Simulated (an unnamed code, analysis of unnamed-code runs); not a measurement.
## Migration in B (R-3m): H_i hop between interstitial places, charge +1

How high is the barrier when H changes place in B (R-3m)? The case: H_i hop between interstitial places, charge +1, in a cell of 96 host atoms with 1 H put in.

Method: plane-wave PAW DFT, PBEsol; nudged elastic band between two relaxed defect structures at fixed charge in a uniform background; PAW set soft_1, in the unnamed code.

### Step 1. Starting point

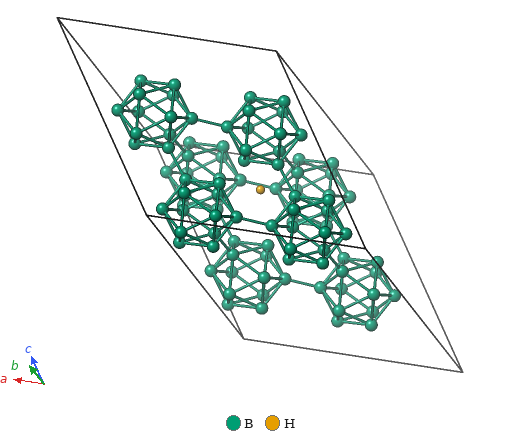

The cell as given, from a free direction (boron teal, hydrogen orange).

The cell holds 97 atoms: 96 B and 1 H. Its edges and angles: a = 10.057 Å, b = 10.057 Å, c = 10.057 Å, α = 58.0°, β = 58.0°, γ = 58.0°. It derives from B (space group R-3m). Nearest the centre at fractional (0.208, 0.279, 0.279): H97 at 0.70 Å, B10 at 1.81 Å, B12 at 2.16 Å, B11 at 2.16 Å, B7 at 2.16 Å, B8 at 2.16 Å, B26 at 2.18 Å, B13 at 2.18 Å. The cell carries charge +1.

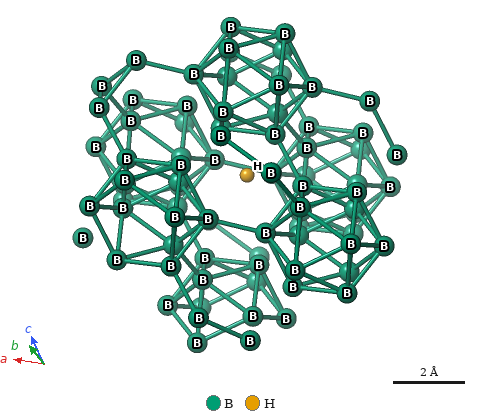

The atoms within 5 Å of the centre. Bonds to atoms that aren't drawn are left out.

The cell's shortest repeat is 9.8 Å.

### Step 2. Relaxation of the start point, charge +1

A barrier is counted from a minimum, so both ends are relaxed first. Small random displacements break the symmetry of the ideal sites, so that the defect can distort if it gains by it. The charge of +1 is set by the electron count, and a uniform background keeps the cell neutral.

qp1.start/input.yaml reads:

```yaml
crystal:
  lattice:
    - [4.87628785, 2.8153261, 8.33286617]
    - [-4.87628785, 2.8153261, 8.33286617]
    - [0.0, -5.63065221, 8.33286617]
  atoms:
    - { symbol: B, position: [0.00530857, 0.32691151, 0.00530857] }
    - { symbol: B, position: [0.00530857, 0.00530857, 0.32691151] }
[... 1 atom line left out ...]
    - { symbol: B, position: [0.17308849, 0.49469143, 0.49469143] }
    - { symbol: B, position: [0.49469143, 0.17308849, 0.49469143] }
    - { symbol: B, position: [0.49469143, 0.49469143, 0.17308849] }
    - { symbol: B, position: [0.11079417, 0.31490406, 0.11079417] }
    - { symbol: B, position: [0.11079417, 0.11079417, 0.31490406] }
    - { symbol: B, position: [0.31490406, 0.11079417, 0.11079417] }
    - { symbol: B, position: [0.18509594, 0.38920583, 0.38920583] }
    - { symbol: B, position: [0.38920583, 0.18509594, 0.38920583] }
    - { symbol: B, position: [0.38920583, 0.38920583, 0.18509594] }
    - { symbol: B, position: [0.00530857, 0.32691151, 0.50530857] }
[... 1 atom line left out ...]
    - { symbol: B, position: [0.32691151, 0.00530857, 0.50530857] }
    - { symbol: B, position: [0.17308849, 0.49469143, 0.99469143] }
    - { symbol: B, position: [0.49469143, 0.17308849, 0.99469143] }
[... 1 atom line left out ...]
    - { symbol: B, position: [0.11079417, 0.31490406, 0.61079417] }
[... 1 atom line left out ...]
    - { symbol: B, position: [0.31490406, 0.11079417, 0.61079417] }
    - { symbol: B, position: [0.18509594, 0.38920583, 0.88920583] }
    - { symbol: B, position: [0.38920583, 0.18509594, 0.88920583] }
[... 2 atom lines left out ...]
    - { symbol: B, position: [0.00530857, 0.50530857, 0.32691151] }
    - { symbol: B, position: [0.32691151, 0.50530857, 0.00530857] }
    - { symbol: B, position: [0.17308849, 0.99469143, 0.49469143] }
[... 1 atom line left out ...]
    - { symbol: B, position: [0.49469143, 0.99469143, 0.17308849] }
[... 1 atom line left out ...]
    - { symbol: B, position: [0.11079417, 0.61079417, 0.31490406] }
    - { symbol: B, position: [0.31490406, 0.61079417, 0.11079417] }
    - { symbol: B, position: [0.18509594, 0.88920583, 0.38920583] }
[... 1 atom line left out ...]
    - { symbol: B, position: [0.38920583, 0.88920583, 0.18509594] }
[... 12 atom lines left out ...]
    - { symbol: B, position: [0.50530857, 0.32691151, 0.00530857] }
    - { symbol: B, position: [0.50530857, 0.00530857, 0.32691151] }
[... 2 atom lines left out ...]
    - { symbol: B, position: [0.99469143, 0.17308849, 0.49469143] }
    - { symbol: B, position: [0.99469143, 0.49469143, 0.17308849] }
    - { symbol: B, position: [0.61079417, 0.31490406, 0.11079417] }
    - { symbol: B, position: [0.61079417, 0.11079417, 0.31490406] }
[... 2 atom lines left out ...]
    - { symbol: B, position: [0.88920583, 0.18509594, 0.38920583] }
    - { symbol: B, position: [0.88920583, 0.38920583, 0.18509594] }
[... 8 atom lines left out ...]
    - { symbol: B, position: [0.81490406, 0.11079417, 0.61079417] }
[... 2 atom lines left out ...]
    - { symbol: B, position: [0.88920583, 0.38920583, 0.68509594] }
[... 8 atom lines left out ...]
    - { symbol: B, position: [0.81490406, 0.61079417, 0.11079417] }
[... 1 atom line left out ...]
    - { symbol: B, position: [0.88920583, 0.68509594, 0.38920583] }
[... 1 atom line left out ...]
    - { symbol: B, position: [0.50530857, 0.82691151, 0.50530857] }
    - { symbol: B, position: [0.50530857, 0.50530857, 0.82691151] }
    - { symbol: B, position: [0.82691151, 0.50530857, 0.50530857] }
[... 1 atom line left out ...]
    - { symbol: B, position: [0.99469143, 0.67308849, 0.99469143] }
    - { symbol: B, position: [0.99469143, 0.99469143, 0.67308849] }
[... 6 atom lines left out ...]
    - { symbol: H, position: [0.207548, 0.207548, 0.350706] }
total_charge: 1
basis:
  ecutwfc: 420
  xc_grid: 2
hamiltonian:
  xc: pbesol
  pseudopotentials: { kind: paw, paw: { folder: soft_1 }, xc_functional: pbe }
kpoints:
  mp_grid: { grid: [1, 1, 1], shift: [0.25, 0.25, 0.25] }
scf:
  occupations: { method: fixed }
  max_iter: 120
output:
  forces: true
relax:
  f_tol: 0.02
  max_steps: 70
  random_displacement: { amplitude: 0.03, seed: 838 }
```

The run is started by

```console
dft run input.yaml --threads 4 --pin off --max-ram 8478MiB --backend cpu --events-out ev --progress --plain --runs-dir out
```

Numbers of over 12 decimals in the logs are rounded to 6 here.

What it wrote:

```text
[... repeated set-up lines and file paths are left out, and long positions are rounded to six places ...]
The last accepted step is kept in <dir> (removed where the run ends without a failure and the disk answers)
Engine: dft, aarch64-unknown-linux-gnu
Pseudopotentials: kind: paw
Pseudopotential: B, paw, valence charge 3, recommended cutoff 420 eV (normal), soft_1/B.paw
Pseudopotential: H, paw, valence charge 1, recommended cutoff 420 eV (normal), soft_1/H.paw
Functional definition: PBEsol
  exchange = pbesol_x
  correlation = pbesol_c
Crystal: 97 atoms, lattice volume = 686.379 Å³
Basis set: ecut = 420 eV, 13449 PW (Γ), exchange–correlation on 144×144×144 points (8 copies of the dense FFT grid, shifted against one another)
Bands: 241, of which v1, the nominal top of the filled ones, is band 144 counted from 1 (143 counted from 0)
Symmetry: 1 space group operations
k-points: 1
Non-local potential: B, projectors of the file, l = 0: 2, l = 1: 2, l = 2: 1
Non-local potential: H, projectors of the file, l = 0: 2, l = 1: 1
PAW form: soft (Blöchl's): semilocal exchange-correlation on the pseudo side does not see the compensation charge
PAW frozen core: B, regenerated for the run's functional, and the local potential with it (the file was generated under x = pbe(κ = 0.804, μ = 0.219515), c = pbe(β = 0.066725))
PAW one-centre angular grid: B, 110 points (default); XC on 64 Gauss nodes
PAW one-centre angular grid: H, 110 points (default); XC on 64 Gauss nodes
Initial density: superposition of atomic densities (chi_scale 0.1, normalization cell), built separately for each of the 2 bonded fragments (scf.initial_density.interfragment_charge_transfer: auto; true builds it for the cell as a whole; [...]
Initial wavefunctions: pseudopotential atomic-orbital guess
Functional: x = pbesol(κ = 0.804, μ = 0.123457), c = pbesol(β = 0.046)
SCF iter   1: F=—  HF=-14713.038935 eV  |F-HF|=—  |Δ(HF+E_count)|=         —  Δρ=9.63e-2  dr2=9.95e1  ethr=3.10e-3  ⟨swp⟩=5.0  Hψ=992  notcnv=0  defer=92
preconditioner: auto → Resta (q_TF=auto, 2.361 Å⁻¹)  ε∞=4.4  [insulator: Δε(μ)=1.655 eV  Ē_g=12.955 eV  n_scr=168 (ndim 8)  ℏωp=24.1 eV  f_vac=0.000  ε∞_Penn≈4.4]
SCF iter   2: F=—  HF=-14685.940686 eV  |F-HF|=—  |Δ(HF+E_count)|=    2.71e1  Δρ=4.92e-2  dr2=2.40e1  ethr=3.10e-3  ⟨swp⟩=3.0  Hψ=391  notcnv=0  defer=93
SCF iter   3: F=—  HF=-14677.127650 eV  |F-HF|=—  |Δ(HF+E_count)|=    8.81e0  Δρ=6.91e-3  dr2=4.59e-1  ethr=3.10e-3  ⟨swp⟩=3.0  Hψ=297  notcnv=0  defer=34
automatic band count: iteration 3 solves 184 bands in place of 241: the levels show a gap, and the empty bands left out lie too high to hold charge; the band table lists the bands solved (type scf.n_extra_bands for more)
SCF iter   4: F=—  HF=-14677.063101 eV  |F-HF|=—  |Δ(HF+E_count)|=   6.45e-2  Δρ=1.85e-3  dr2=5.77e-2  ethr=1.59e-4  ⟨swp⟩=5.0  Hψ=501  notcnv=0  defer=95
automatic band count: iteration 4 solves 241 bands in place of 184: the levels no longer show a gap clear of their residuals, so the SCF keeps every band
SCF iter   5: F=—  HF=-14677.068398 eV  |F-HF|=—  |Δ(HF+E_count)|=   5.30e-3  Δρ=7.30e-4  dr2=1.32e-2  ethr=2.00e-5  ⟨swp⟩=2.0  Hψ=291  notcnv=0  defer=95
SCF iter   6: F=—  HF=-14677.068826 eV  |F-HF|=—  |Δ(HF+E_count)|=   4.28e-4  Δρ=2.19e-4  dr2=5.80e-4  ethr=4.58e-6  ⟨swp⟩=2.0  Hψ=224  notcnv=0  defer=95
SCF iter   7: F=—  HF=-14677.069418 eV  |F-HF|=—  |Δ(HF+E_count)|=   5.92e-4  Δρ=5.90e-5  dr2=4.62e-5  ethr=2.01e-7  ⟨swp⟩=2.0  Hψ=282  notcnv=0  defer=89
SCF iter   8: F=-14677.069440 eV  HF=-14677.069444 eV  |F-HF|=3.91e-6  |Δ(HF+E_count)|=   2.60e-5  Δρ=1.85e-5  dr2=7.28e-6  ethr=3.47e-9  ⟨swp⟩=4.0  Hψ=663  notcnv=0
SCF 1 converged in 8 iterations: F = -14677.069440 eV  dr2 = 7.28e-6
  greatest PAW one-centre occupation: 0.553 electrons in one spin orbital (limit 2), on the B atom at site 88 (counted from 0), in its partial waves of l = 0
relax step   1: F+E_penalty+E_count = -14677.06943992 eV  Δ(F+E_penalty+E_count) = +0.000e0 eV  max|allowed force component| = 1.377e0 eV/Å  Δτ_max = 0.0000 Å  (8 SCF iters, dr2 threshold 1.00e-5 eV, accepted)
[... the SCF cycles and remarks between the steps are left out from here to the last step ...]
relax step   2: F+E_penalty+E_count = -14677.99361020 eV  Δ(F+E_penalty+E_count) = -9.242e-1 eV  max|allowed force component| = 1.234e0 eV/Å  Δτ_max = 0.1959 Å  (4 SCF iters, dr2 threshold 1.00e-4 eV, accepted)
relax step   3: F+E_penalty+E_count = -14678.59511179 eV  Δ(F+E_penalty+E_count) = -6.015e-1 eV  max|allowed force component| = 1.400e0 eV/Å  Δτ_max = 0.1953 Å  (5 SCF iters, dr2 threshold 9.52e-5 eV, accepted)
relax step   4: F+E_penalty+E_count = -14678.90856362 eV  Δ(F+E_penalty+E_count) = -3.135e-1 eV  max|allowed force component| = 1.054e0 eV/Å  Δτ_max = 0.1952 Å  (4 SCF iters, dr2 threshold 1.00e-4 eV, accepted)
relax step   5: F+E_penalty+E_count = -14679.07465029 eV  Δ(F+E_penalty+E_count) = -1.661e-1 eV  max|allowed force component| = 5.009e-1 eV/Å  Δτ_max = 0.1928 Å  (4 SCF iters, dr2 threshold 1.00e-4 eV, accepted)
relax step   6: F+E_penalty+E_count = -14679.20962878 eV  Δ(F+E_penalty+E_count) = -1.350e-1 eV  max|allowed force component| = 5.438e-1 eV/Å  Δτ_max = 0.2000 Å  (4 SCF iters, dr2 threshold 5.67e-5 eV, accepted)
relax step   7: F+E_penalty+E_count = -14679.35038069 eV  Δ(F+E_penalty+E_count) = -1.408e-1 eV  max|allowed force component| = 5.520e-1 eV/Å  Δτ_max = 0.1952 Å  (4 SCF iters, dr2 threshold 6.68e-5 eV, accepted)
relax step   8: F+E_penalty+E_count = -14679.40301345 eV  Δ(F+E_penalty+E_count) = -5.263e-2 eV  max|allowed force component| = 3.528e-1 eV/Å  Δτ_max = 0.1769 Å  (4 SCF iters, dr2 threshold 1.00e-4 eV, accepted)
relax step   9: F+E_penalty+E_count = -14679.40229750 eV  Δ(F+E_penalty+E_count) = +7.160e-4 eV  max|allowed force component| = 4.948e-1 eV/Å  Δτ_max = 0.0399 Å  (4 SCF iters, dr2 threshold 5.09e-5 eV, rejected (line search))
relax step  10: F+E_penalty+E_count = -14679.41726727 eV  Δ(F+E_penalty+E_count) = -1.425e-2 eV  max|allowed force component| = 1.031e-1 eV/Å  Δτ_max = 0.0194 Å  (6 SCF iters, accepted)
relax step  11: F+E_penalty+E_count = -14679.41801728 eV  Δ(F+E_penalty+E_count) = -7.500e-4 eV  max|allowed force component| = 3.607e-1 eV/Å  Δτ_max = 0.1000 Å  (5 SCF iters, dr2 threshold 9.08e-7 eV, accepted)
relax step  12: F+E_penalty+E_count = -14679.41111594 eV  Δ(F+E_penalty+E_count) = +6.901e-3 eV  max|allowed force component| = 4.781e-1 eV/Å  Δτ_max = 0.1500 Å  (4 SCF iters, dr2 threshold 1.11e-5 eV, rejected (line search))
relax step  13: F+E_penalty+E_count = -14679.42805331 eV  Δ(F+E_penalty+E_count) = -1.004e-2 eV  max|allowed force component| = 4.330e-2 eV/Å  Δτ_max = 0.0733 Å  (6 SCF iters, accepted)
relax step  14: F+E_penalty+E_count = -14679.43128003 eV  Δ(F+E_penalty+E_count) = -3.227e-3 eV  max|allowed force component| = 7.304e-2 eV/Å  Δτ_max = 0.0750 Å  (6 SCF iters, accepted)
relax step  15: F+E_penalty+E_count = -14679.43680768 eV  Δ(F+E_penalty+E_count) = -5.528e-3 eV  max|allowed force component| = 8.503e-2 eV/Å  Δτ_max = 0.1110 Å  (6 SCF iters, accepted)
relax step  16: F+E_penalty+E_count = -14679.44093480 eV  Δ(F+E_penalty+E_count) = -4.127e-3 eV  max|allowed force component| = 2.332e-1 eV/Å  Δτ_max = 0.1643 Å  (4 SCF iters, dr2 threshold 7.23e-6 eV, accepted)
relax step  17: F+E_penalty+E_count = -14679.39148099 eV  Δ(F+E_penalty+E_count) = +4.945e-2 eV  max|allowed force component| = 3.919e-1 eV/Å  Δτ_max = 0.2000 Å  (4 SCF iters, dr2 threshold 5.44e-5 eV, rejected (line search))
relax step  18: F+E_penalty+E_count = -14679.44967152 eV  Δ(F+E_penalty+E_count) = -8.737e-3 eV  max|allowed force component| = 8.024e-2 eV/Å  Δτ_max = 0.1000 Å  (6 SCF iters, accepted)
relax step  19: F+E_penalty+E_count = -14679.45168400 eV  Δ(F+E_penalty+E_count) = -2.012e-3 eV  max|allowed force component| = 3.243e-2 eV/Å  Δτ_max = 0.0873 Å  (5 SCF iters, dr2 threshold 7.62e-7 eV, accepted)
relax step  20: F+E_penalty+E_count = -14679.45199094 eV  Δ(F+E_penalty+E_count) = -3.069e-4 eV  max|allowed force component| = 3.958e-2 eV/Å  Δτ_max = 0.0304 Å  (5 SCF iters, accepted)
SCF iter   1: F=—  HF=-14679.452030 eV  |F-HF|=—  |Δ(HF+E_count)|=         —  Δρ=2.29e-4  dr2=4.12e-4  ethr=5.25e-7  ⟨swp⟩=2.0  Hψ=346  notcnv=0  defer=38
automatic band count: iteration 1 solves 184 bands in place of 241: the levels show a gap, and the empty bands left out lie too high to hold charge; the band table lists the bands solved (type scf.n_extra_bands for more)
SCF iter   2: F=—  HF=-14679.451943 eV  |F-HF|=—  |Δ(HF+E_count)|=   8.72e-5  Δρ=1.12e-4  dr2=7.11e-5  ethr=1.43e-7  ⟨swp⟩=2.0  Hψ=244  notcnv=0  defer=33
SCF iter   3: F=—  HF=-14679.452120 eV  |F-HF|=—  |Δ(HF+E_count)|=   1.77e-4  Δρ=1.68e-5  dr2=1.27e-6  ethr=2.47e-8  ⟨swp⟩=2.0  Hψ=287  notcnv=0  defer=33
SCF iter   4: F=-14679.452119 eV  HF=-14679.452119 eV  |F-HF|=1.07e-8  |Δ(HF+E_count)|=   2.58e-7  Δρ=2.27e-6  dr2=5.20e-8  ethr=3.47e-11  ⟨swp⟩=4.0  Hψ=620  notcnv=0
SCF 21 converged in 4 iterations: F = -14679.452119 eV  dr2 = 5.20e-8
relax step  21: F+E_penalty+E_count = -14679.45211949 eV  Δ(F+E_penalty+E_count) = -1.285e-4 eV  max|allowed force component| = 1.030e-2 eV/Å  Δτ_max = 0.0065 Å  (4 SCF iters, accepted)
SCF converged after 4 iterations
Free energy (F): -14679.452119 eV
Harris-Foulkes:  -14679.452119 eV  (|F-HF|=1.07e-8)
Internal energy: -14679.452119 eV  (E = F + TS)
E sigma→0 (E₀):  -14679.452119 eV
Fermi energy:    9.163468 eV
--- Per-component energies (eV) ---
  E_band       = 757.796513
  E_kinetic    = 4841.015344
  E_local      = -2612.283546  (includes V_loc(G=0)·N_el)
  E_nonlocal   = 751.482743
  E_hartree    = 880.888655
  E_xc         = -3158.369419
  E_vxc        = -3732.076510  (∫ρ·V_xc dr)
  E_paw        = -7205.114162  (= ΣΔE_a)
  E_vpaw       = -252.118735  (= ΣTr[D̂ρ^β])
  E_aug_tail   = -0.000324  (compensation charges beyond the density's cutoff)
  E_ewald      = -8178.483658
  E_core_change = 1.412247  (= ΣΔE_core)
  E_smearing   = -0.000000  (= −TS)
  E_closure    = -0.000000  (closes the sum)
  E_deformation_potential = 19.047968  (in the stress; not in F)
  Σ components = -14679.452119   (vs F -14679.452119, Δ=0.00e0)
--- Forces (eV/Å), atoms counted from 1 ---
  atom   1  B     -0.00080178    -0.00039283    -0.00102973
  atom   2  B      0.00113907    -0.00139381    -0.00045406
  [... 4 atoms left out ...]
  atom   7  B     -0.00097425     0.00490488     0.00100922
  atom   8  B      0.00475129     0.00133123    -0.00526965
  [... 1 atom left out ...]
  atom  10  B      0.00173627    -0.00404175    -0.00713916
  atom  11  B      0.00043257     0.00124939     0.00291106
  atom  12  B     -0.00127720    -0.00160470     0.00008658
  atom  13  B     -0.00289806     0.00115749     0.00372851
  [... 12 atoms left out ...]
  atom  26  B     -0.00548313     0.00143728    -0.00257220
  [... 26 atoms left out ...]
  atom  53  B     -0.00108516     0.00733202     0.00615910
  atom  54  B     -0.00065642    -0.00731401     0.00338286
  [... 42 atoms left out ...]
  atom  97  H     -0.00584410     0.00075661     0.01029943
  max |Σ_I F_I| component: 9.62e-5 eV/Å
--- Relaxed structure (21 steps of the walk, 18 accepted, 0 SCFs on fresh bases) ---
  F+E_penalty+E_count = -14679.45211949 eV   max|allowed force component| = 1.030e-2 eV/Å
  atoms:
    - { symbol: B, position: [0.007295, 0.325524, 0.005383] }
    - { symbol: B, position: [0.006696, 0.002234, 0.326215] }
    [... 4 atoms left out ...]
    - { symbol: B, position: [0.112072, 0.314998, 0.109305] }
    - { symbol: B, position: [0.114376, 0.104269, 0.311646] }
    [... 1 atom left out ...]
    - { symbol: B, position: [0.189091, 0.394417, 0.386259] }
    - { symbol: B, position: [0.391474, 0.183549, 0.388542] }
    - { symbol: B, position: [0.390622, 0.390105, 0.183355] }
    - { symbol: B, position: [0.008963, 0.334184, 0.504847] }
    [... 12 atoms left out ...]
    - { symbol: B, position: [0.005913, 0.511349, 0.323996] }
    [... 26 atoms left out ...]
    - { symbol: B, position: [0.995767, 0.164317, 0.491857] }
    - { symbol: B, position: [0.996013, 0.493381, 0.173391] }
    [... 42 atoms left out ...]
    - { symbol: H, position: [0.090413, 0.249313, 0.410020] }
```

Run time: 86 s. Hardware: 4 threads of Arm Neoverse V2, shared host; peak memory 1.2 GiB; 5.3 min of CPU time.

Relaxation path:

```csv
step,energy less that of the first step (eV),largest force component (eV/Å)
1,0.0000,1.3772
2,-0.9242,1.2339
3,-1.5257,1.3998
4,-1.8391,1.0536
5,-2.0052,0.5009
6,-2.1402,0.5438
7,-2.2809,0.5520
8,-2.3336,0.3528
9,-2.3329,0.4948
10,-2.3478,0.1031
11,-2.3486,0.3607
12,-2.3417,0.4781
13,-2.3586,0.0433
14,-2.3618,0.0730
15,-2.3674,0.0850
16,-2.3715,0.2332
17,-2.3220,0.3919
18,-2.3802,0.0802
19,-2.3822,0.0324
20,-2.3826,0.0396
21,-2.3827,0.0103
```

Relaxation steps 9, 12, 17 were tried and not accepted.

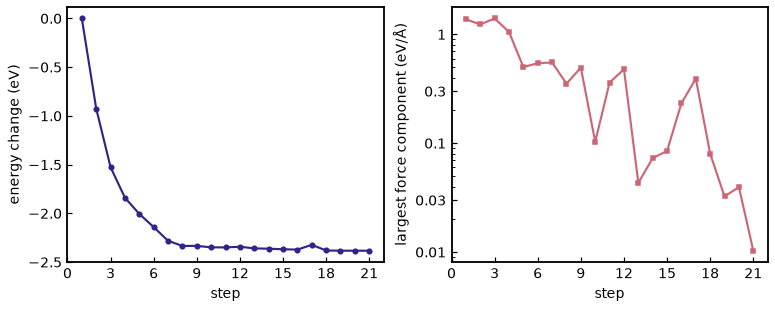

Energy and largest force along the relaxation.

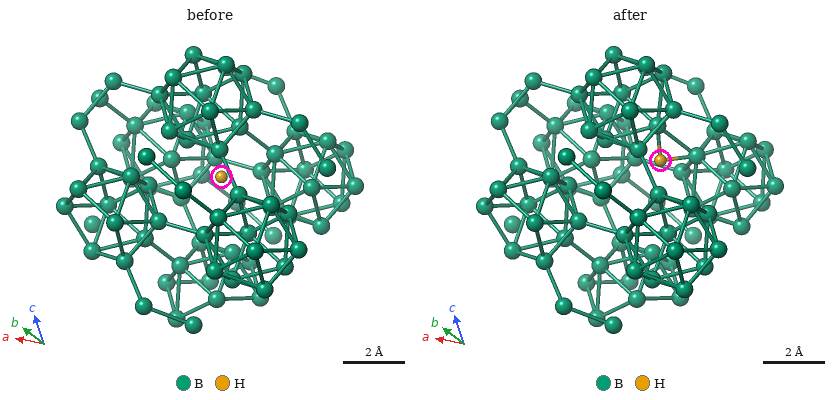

Before and after: the atoms that start within 5 Å of the centre. H97, which moves most, is ringed if it is among them. Bonds to atoms that aren't drawn are left out.

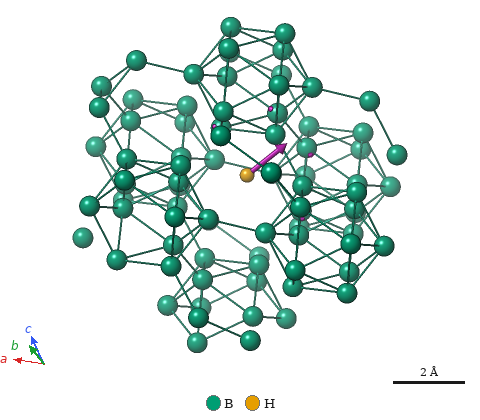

Displacements in the relaxation from the typed sites near the centre, exaggerated, the mean shift taken out; the longest in the cell stands for 0.96 Å. Bonds to atoms that aren't drawn are left out.

The atoms that moved most (Å, from the sites as typed, ahead of the random displacement, the mean shift of all atoms taken out):

```
atom      dx      dy      dz  length
 H97  -0.776  -0.545  -0.132   0.958
 B53   0.047  -0.005  -0.086   0.098
 B13  -0.019   0.035   0.089   0.097
  B8   0.048   0.011  -0.050   0.070
 B10  -0.007   0.044   0.054   0.069
 B28   0.052  -0.010  -0.030   0.061
 B26  -0.028   0.036   0.032   0.056
 B19   0.020   0.018   0.039   0.047
```

Neighbours of H97 at the end:

```
atom  distance (Å)
 B53         1.265
 B13         1.266
  B8         2.017
 B10         2.021
 B28         2.099
 B26         2.099
 B54         2.515
 B15         2.517
```

Among the atoms that came to bonding distance: B13–H97 1.27 Å (from 2.01); B53–H97 1.27 Å (from 1.94).

Read from the output:

* free energy: -14679.4521 eV
* r.m.s. move of the farther half of the atoms: 0.01162 Å
* largest move from the ideal geometry of this structure, a common shift of the far atoms taken out: 0.9663 Å

The relaxation gained 2.383 eV and ended with a largest force component of 0.010 eV/Å.

[end of part 1 of 4]

[Logs are printed without paths, hosts, clocks, repeated set-up lines and the standing remarks that a program may print on its own settings, such as how far it seeks lower states.]

[Hosts, paths, dates, database ids (printed as entryN), source tags and the programs' standing remarks are cut or masked in the printed files.]
